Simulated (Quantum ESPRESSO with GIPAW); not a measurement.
# SrClF: ¹⁹F shift tensor and powder pattern

SrClF (space group P4/nmm, No. 129). Shieldings were computed by the GIPAW method with PBEsol in Quantum ESPRESSO, after the atoms had been relaxed in the given cell. A straight line, fitted to 14 measured shifts of other solids with a scatter of 7.1 ppm, turns shielding into shift; the zero is CFCl₃. The plot shows what the F site would give in a powder that doesn't spin, from the shielding tensor alone; couplings to other nuclei are left out, and 0.42 ppm of broadening is added. The tensor is scaled by the slope of the line, as the shift is.

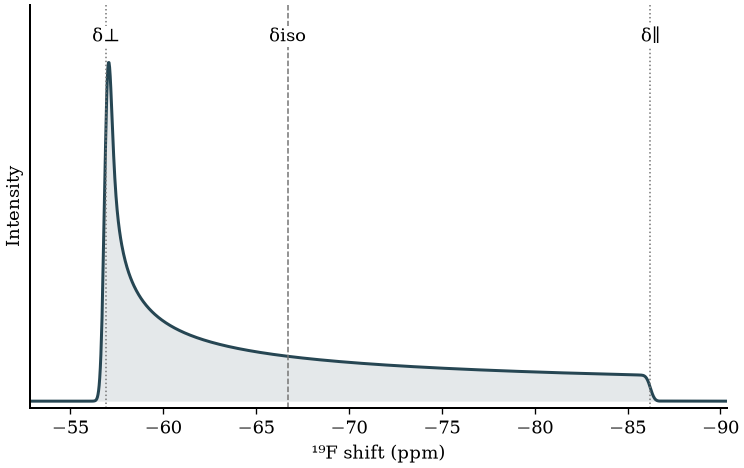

Each F atom has four Sr at 2.49 Å. Two of the three principal shifts coincide, so the pattern has one high edge at δ⊥ = −56.9 ppm, where the field lies across the unique axis, and runs out at δ∥ = −86.2 ppm, where it lies along it. Far more crystallites have the axis across the field than along it, which is why the edge at δ⊥ is the high one. The span is 29.3 ppm. Fast spinning at the magic angle would gather all this into one line at the mean, −66.7 ppm.

Measured cost of this study's runs, whether or not they are used above (PBEsol, SrClF, 6 atoms, k-mesh 4×4×3, cutoff 55 Ry), all on 4 MPI ranks of Arm Neoverse V1, shared host:

| program | run | wall time |
| --- | --- | --- |
| Quantum ESPRESSO's pw.x | SCF | 23 s |
| Quantum ESPRESSO's gipaw.x | NMR shieldings | 2.8 min |

Each time is that of one step. Some steps read the files of earlier runs, which need not all be listed here.

[This study's Quantum ESPRESSO runs used a patched development version (8.0dev).]
